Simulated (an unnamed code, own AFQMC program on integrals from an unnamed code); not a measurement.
# SiCO (singlet): quantum Monte Carlo beside coupled cluster at scale of all distances = 2.028, cc-pVDZ, part 2 of 2

unnamed code, Gaussian basis, and an in-house AFQMC program on its integrals; all values are calculated; cc-pVDZ, frozen cores. Earlier steps stand in the parts before.

### Step 10. Phaseless AFQMC, single-determinant trial on RHF

It reads the integrals that the CCSD(T) run on this determinant wrote.

Run with:

```
afqmc ham --method phaseless --trial hf --walkers 120 --populations 1 --least-time 40 --time-step 0.005 --steps-per-block 20 --equilibration-blocks 160 --max-blocks 600 --target-error 0.0027 --factor-cut 1e-05 --seed 9924 --taylor-order 6
```

The program printed:

```text
orbitals 39  electrons 7 7  factors 242 of 449
reference energy -401.05976914 Eh
energy of the start -401.059769 Eh
 block  time / (1/Eh)  mean weight  energy / Eh
     1     0.100  1.0024  -401.131483
     2     0.200  1.0023  -401.176237
     3     0.300  1.0036  -401.219023
     4     0.400  1.0040  -401.266690
     5     0.500  1.0044  -401.284429
     6     0.600  1.0040  -401.310223
     7     0.700  1.0008  -401.318496
     8     0.800  0.9994  -401.322334
     9     0.900  0.9976  -401.316993
    10     1.000  0.9984  -401.338893
    20     2.000  1.0007  -401.396317
    39     3.900  1.0009  -401.385067
    58     5.800  1.0032  -401.433993
    77     7.700  1.0000  -401.407294
    96     9.600  1.0030  -401.443532
   115    11.500  0.9993  -401.387257
   134    13.400  0.9984  -401.412885
   153    15.300  1.0021  -401.506255
   172    17.200  1.0017  -401.505646
   191    19.100  0.9983  -401.480521
   210    21.000  0.9982  -401.471107
   229    22.900  1.0007  -401.423940
   248    24.800  0.9992  -401.474927
   267    26.700  0.9983  -401.431497
   286    28.600  1.0004  -401.567978
   305    30.500  0.9984  -401.495182
   324    32.400  1.0008  -401.459639
   343    34.300  1.0032  -401.511093
   362    36.200  1.0020  -401.500367
   381    38.100  0.9992  -401.435777
   400    40.000  1.0046  -401.460504
   419    41.900  0.9993  -401.482099
   438    43.800  1.0010  -401.512122
   457    45.700  0.9989  -401.472017
   476    47.600  1.0049  -401.458063
   495    49.500  1.0012  -401.461785
   514    51.400  0.9998  -401.469760
   533    53.300  0.9974  -401.465702
   552    55.200  1.0026  -401.522447
   571    57.100  1.0015  -401.499996
   590    59.000  1.0000  -401.417785
   609    60.900  0.9996  -401.499716
   628    62.800  1.0020  -401.480991
   647    64.700  0.9994  -401.413040
   666    66.600  1.0030  -401.436262
   685    68.500  0.9994  -401.472627
   704    70.400  1.0042  -401.525852
   723    72.300  0.9973  -401.511052
   742    74.200  0.9997  -401.496077
blocks merged  error / Eh  count
     1  0.001845  600
     2  0.002250  300
     4  0.002856  150
     8  0.003359  75
    16  0.004187  37
    32  0.005054  18
    64  0.003934  9
energy -401.475836 +/- 0.005054 Eh
```

Energy -10924.7141 ± 0.1375 eV. Caveats: constraint bias not in the error; error above the target; lower state.

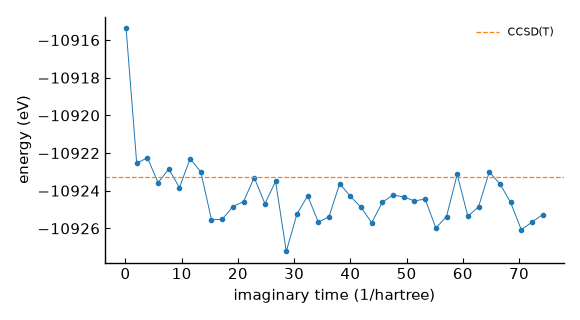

Block energies along the walk.

### Step 11. UHF

Contents of in.yaml:

```yaml
crystal:
  periodic: [false, false, false]
  atoms:
    - {symbol: C, position_ang: [0.000000, 0.000000, 3.499787]}
    - {symbol: Si, position_ang: [0.000000, 0.000000, -0.214292]}
    - {symbol: O, position_ang: [0.000000, 0.000000, -3.285495]}
basis:
  gaussian: {orbitals: cc-pVDZ}
magnetization: {spin_polarized: true, initial_magnetization: 0}
hamiltonian: {xc: hf}
output: {orbitals: {seedname: orbitals}}
```

Run with:

```
dft run in.yaml --threads 1 --pin off --events-out ev --progress --plain --max-ram 1382MiB
```

The program printed, cut to the lines that bear on the results:

```text
Functional definition: HF
  name "HF"
  cite "Fock, Z. Phys. 61, 126 (1930) doi:10.1007/BF01340294"
  parent pbe
[...]
449 factors; integrals over basis functions are off by at most 9.8e-4 eV
[...]
mean field -10920.51018475 eV, -401.3213471020 hartree, gradient 2.4e-6 eV, S^2 3.038057; 27 other end points of the search recorded, 0 dependent functions left out
reference -10920.51018475 eV, -401.3213471020 hartree; 14, 14 occupied and 32, 32 virtual orbitals, 449 factors
Total energy: -10920.51018475 eV, -401.3213471020 hartree
```

It took 7 s on 1 thread of Intel Xeon Platinum 8559C (Emerald Rapids), shared host.

From the report: ⟨S²⟩ of the determinant 3.038 (pure singlet: 0.00). The determinant of HF (⟨S²⟩ 3.04) is far from a pure spin state, so its energy mixes those of several spin states; that is harmless only where they are near-degenerate.

### Step 12. CCSD(T) on UHF

in.yaml, as its differences from that of step 11:

```diff
@@ -9,3 +9,2 @@
 magnetization: {spin_polarized: true, initial_magnetization: 0}
-hamiltonian: {xc: hf}
-output: {orbitals: {seedname: orbitals}}
+correlation: {method: ccsd_t, electrons: outside_noble_gas, hamiltonian_folder: ham}
```

Launched as before.

The program printed, cut to the lines that bear on the results:

```text
Functional definition: HF
  name "HF"
  cite "Fock, Z. Phys. 61, 126 (1930) doi:10.1007/BF01340294"
  parent pbe
[...]
449 factors; integrals over basis functions are off by at most 9.8e-4 eV
[...]
mean field -10920.51018475 eV, -401.3213471020 hartree, gradient 2.4e-6 eV, S^2 3.038057; 109 other end points of the search recorded, 0 dependent functions left out
determinant -10920.51018475 eV, -401.3213471020 hartree, with singles and doubles -10927.45831614 eV, -401.5766862209 hartree
determinant -10920.50342646 eV, -401.3210987393 hartree, with singles and doubles -10927.45008339 eV, -401.5763836730 hartree
determinant -10920.46702720 eV, -401.3197610913 hartree, with singles and doubles -10927.51066649 eV, -401.5786100608 hartree
determinant -10920.43665049 eV, -401.3186447678 hartree, with singles and doubles -10927.38873116 eV, -401.5741290199 hartree
[...]
determinant -10919.82129370 eV, -401.2960308229 hartree, with singles and doubles -10927.18171724 eV, -401.5665213986 hartree
determinant -10919.76971334 eV, -401.2941352795 hartree, with singles and doubles -10927.13151522 eV, -401.5646765087 hartree
determinant -10919.75039549 eV, -401.2934253617 hartree, with singles and doubles -10927.22607197 eV, -401.5681514050 hartree
7 core orbitals not correlated: weight in the atoms' cores, before any rotation towards them, 1.000 or more for the frozen orbitals, at most 0.000 for the correlated occupied ones
reference -10920.46702720 eV, -401.3197610913 hartree; 7, 7 occupied and 32, 32 virtual orbitals, 449 factors
second order -5.39739462 eV of doubles, -0.00000000 eV of singles
cycle   1  -7.07189921 eV  change    5.2e-6 eV  update   3.6e-6
perturbative correction -0.16373852 eV, -0.0060172796 hartree
WARN: the results are in doubt because among natural orbitals the method converges to other amplitudes
Total energy: -10927.70266493 eV, -401.5856658734 hartree
In doubt: among natural orbitals the method converges to other amplitudes
```

Wall time 88 s (1 thread of Intel Xeon Platinum 8559C (Emerald Rapids), shared host).

From the report: ⟨S²⟩ of the determinant 2.981 (pure singlet: 0.00); correlation -7.2356 eV; T1 0.029; largest double amplitude 0.18. The determinant of CCSD(T) (⟨S²⟩ 2.98) is far from a pure spin state, so its energy mixes those of several spin states; high orders of coupled cluster remove much of that, low ones don't. Mind the lines of doubt at the end of the log.

This run also writes the integrals to the folder ham.

### Step 13. Phaseless AFQMC, CISD trial on UHF

It reads the integrals that the CCSD(T) run on this determinant wrote.

Run with:

```
afqmc ham --method phaseless --trial cisd --walkers 60 --populations 1 --least-time 40 --time-step 0.005 --steps-per-block 50 --equilibration-blocks 40 --max-blocks 300 --target-error 0.0009 --factor-cut 1e-05 --start spin_pure --seed 9372 --release-times 0.24,0.51,0.99,1.62,2.4 --release-step 0.03 --release-every 4 --taylor-order 6
```

The program printed:

```text
orbitals 39  electrons 7 7  factors 242 of 449
reference energy -401.31976109 Eh
CCSD correlation -0.25988671 Eh in 28 cycles, weight of the determinant in the CISD state 0.8122
energy of the start -401.542995 Eh
 block  time / (1/Eh)  mean weight  energy / Eh
     1     0.250  0.9991  -401.558904
     2     0.500  0.9999  -401.566327
     3     0.750  0.9973  -401.575059
     4     1.000  1.0012  -401.580554
     5     1.250  0.9992  -401.584713
     6     1.500  0.9998  -401.577668
     7     1.750  0.9990  -401.587018
     8     2.000  1.0013  -401.581909
     9     2.250  0.9982  -401.598446
    10     2.500  0.9999  -401.592073
    11     2.750  1.0000  -401.579379
    16     4.000  1.0017  -401.578162
    21     5.250  1.0027  -401.590326
    26     6.500  1.0007  -401.603696
    31     7.750  1.0031  -401.591248
    36     9.000  1.0003  -401.595535
    41    10.250  0.9999  -401.584650
    46    11.500  1.0015  -401.598726
    51    12.750  0.9989  -401.585080
    56    14.000  1.0020  -401.582124
    61    15.250  0.9963  -401.588465
    66    16.500  0.9987  -401.586185
    71    17.750  1.0020  -401.592495
    76    19.000  1.0016  -401.574730
    81    20.250  1.0026  -401.593090
    86    21.500  1.0026  -401.585577
    91    22.750  0.9961  -401.591676
    96    24.000  0.9989  -401.579221
   101    25.250  1.0018  -401.586510
   106    26.500  1.0017  -401.583554
   111    27.750  0.9965  -401.591356
   116    29.000  0.9967  -401.593246
   121    30.250  1.0033  -401.590188
   126    31.500  1.0016  -401.582575
   131    32.750  1.0025  -401.587974
   136    34.000  1.0006  -401.587154
   141    35.250  1.0023  -401.599440
   146    36.500  1.0033  -401.601279
   151    37.750  1.0009  -401.580596
   156    39.000  1.0020  -401.599290
   161    40.250  0.9933  -401.599044
   166    41.500  1.0031  -401.579269
   171    42.750  1.0020  -401.583224
   176    44.000  1.0008  -401.592338
   181    45.250  1.0016  -401.599601
   186    46.500  1.0001  -401.598830
   191    47.750  0.9998  -401.583946
   196    49.000  0.9993  -401.577787
blocks merged  error / Eh  count
     1  0.000606  160
     2  0.000723  80
     4  0.000757  40
     8  0.000703  20
    16  0.000672  10
released: time / (1/Eh)  energy / Eh  error  mean overlap
  0.24  -401.587918  0.001189  1.0029
  0.51  -401.587628  0.001449  1.0216
  0.99  -401.587287  0.001815  1.0505
  1.62  -401.587384  0.002150  1.0069
  2.40  -401.592216  0.004398  1.0300
energy -401.587594 +/- 0.000757 Eh
```

Energy -10927.7551 ± 0.0206 eV. Caveats: constraint bias not in the error; other amplitudes.

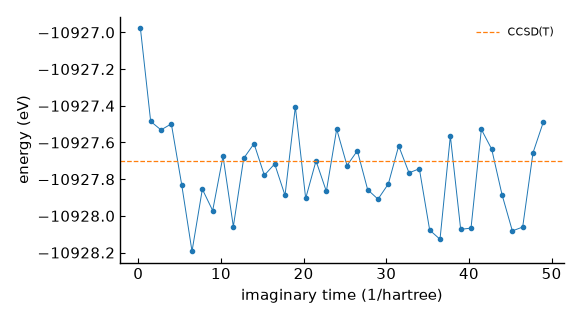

Block energies along the walk.

### Step 14. Phaseless AFQMC, single-determinant trial on UHF

It reads the integrals that the CCSD(T) run on this determinant wrote.

Run with:

```
afqmc ham --method phaseless --trial hf --walkers 120 --populations 1 --least-time 40 --time-step 0.005 --steps-per-block 20 --equilibration-blocks 160 --max-blocks 600 --target-error 0.0027 --factor-cut 1e-05 --start spin_pure --seed 9924 --taylor-order 6
```

The program printed:

```text
orbitals 39  electrons 7 7  factors 242 of 449
reference energy -401.31976109 Eh
CCSD correlation -0.25988671 Eh in 28 cycles, weight of the determinant in the CISD state 0.8122
energy of the start -401.327631 Eh
 block  time / (1/Eh)  mean weight  energy / Eh
     1     0.100  1.0027  -401.391933
     2     0.200  1.0023  -401.432079
     3     0.300  1.0014  -401.460796
     4     0.400  1.0034  -401.488262
     5     0.500  1.0031  -401.520045
     6     0.600  1.0054  -401.548470
     7     0.700  1.0016  -401.547425
     8     0.800  0.9995  -401.551706
     9     0.900  0.9988  -401.556850
    10     1.000  0.9980  -401.566788
    15     1.500  0.9999  -401.566890
    29     2.900  1.0017  -401.557740
    43     4.300  0.9992  -401.602632
    57     5.700  0.9994  -401.574535
    71     7.100  0.9998  -401.600678
    85     8.500  0.9992  -401.586519
    99     9.900  0.9908  -401.607698
   113    11.300  1.0008  -401.607057
   127    12.700  1.0013  -401.581537
   141    14.100  0.9979  -401.578978
   155    15.500  0.9992  -401.568386
   169    16.900  0.9997  -401.571011
   183    18.300  1.0010  -401.588943
   197    19.700  0.9988  -401.581466
   211    21.100  1.0012  -401.565813
   225    22.500  1.0007  -401.587694
   239    23.900  1.0017  -401.595571
   253    25.300  0.9991  -401.565061
   267    26.700  1.0028  -401.610747
   281    28.100  0.9973  -401.583847
   295    29.500  1.0049  -401.562761
   309    30.900  0.9967  -401.609245
   323    32.300  1.0009  -401.573204
   337    33.700  1.0004  -401.562897
   351    35.100  0.9992  -401.574756
   365    36.500  1.0000  -401.591305
   379    37.900  0.9997  -401.559494
   393    39.300  0.9994  -401.575501
   407    40.700  1.0009  -401.586364
   421    42.100  1.0031  -401.587306
   435    43.500  0.9968  -401.600275
   449    44.900  0.9903  -401.567189
   463    46.300  1.0004  -401.590011
   477    47.700  1.0023  -401.584209
   491    49.100  1.0008  -401.568373
   505    50.500  0.9931  -401.550334
   519    51.900  0.9990  -401.579736
   533    53.300  0.9992  -401.589264
   547    54.700  1.0031  -401.549226
blocks merged  error / Eh  count
     1  0.000888  400
     2  0.001158  200
     4  0.001471  100
     8  0.001822  50
    16  0.001866  25
    32  0.002079  12
energy -401.577399 +/- 0.001866 Eh
```

Energy -10927.4777 ± 0.0508 eV. Caveats: constraint bias not in the error; other amplitudes.

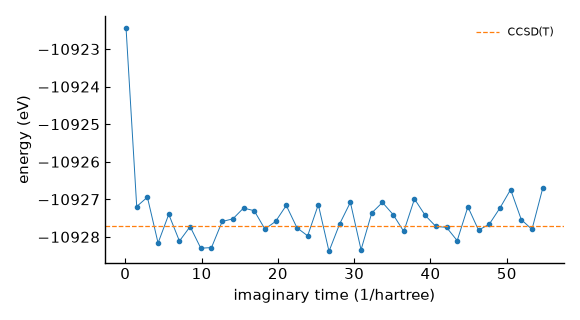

Block energies along the walk.

### Step 15. AFQMC on the ladder

On the RHF determinant, counted from CCSD(T) (a yardstick, not exact):

```tsv
level	energy (eV)	from CCSD(T) (kJ/mol)	statistical error (kJ/mol)
HF	-10913.3923	+955.8	
MP2	-10920.5088	+269.2	
CCSD	-10922.8115	+47.0	
CCSD(T)	-10923.2988	0.0	
Phaseless AFQMC, single-determinant trial, step 0.005, 120 walkers	-10924.7141	-136.6	13.3
```

On the UHF determinant, counted from CCSD(T) (a yardstick, not exact):

```tsv
level	energy (eV)	from CCSD(T) (kJ/mol)	statistical error (kJ/mol)
HF	-10920.4670	+698.1	
MP2	-10925.8644	+177.4	
CCSD	-10927.5389	+15.8	
CCSD(T)	-10927.7027	0.0	
Phaseless AFQMC, CISD trial, step 0.005, 60 walkers	-10927.7551	-5.1	2.0
Phaseless AFQMC, single-determinant trial, step 0.005, 120 walkers	-10927.4777	+21.7	4.9
```

The functionals' totals stand on their own zeros and serve differences with other points: PBE -10939.834 eV; r2SCAN -10945.021 eV; PBE0 -10940.513 eV; B3LYP -10948.027 eV; wB97M-V -10945.748 eV; B2PLYP -10941.337 eV.

### Step 16. Outcome

The summary covers parts 1 to 2.

| quantity | value |
| --- | --- |
| Phaseless AFQMC, single-determinant trial on RHF from CCSD(T) | -136.6 ± 13.3 kJ/mol |
| Phaseless AFQMC, CISD trial on UHF from CCSD(T) | -5.1 ± 2.0 kJ/mol |
| Phaseless AFQMC, single-determinant trial on UHF from CCSD(T) | +21.7 ± 4.9 kJ/mol |

What this shows: On UHF the phaseless walk with the CISD trial lies -5.1 kJ/mol from CCSD(T), within three error bars. A single-determinant trial moves the result by +26.8 kJ/mol. Error bars are statistical and leave out the constraint, the time step and what remains of the start.
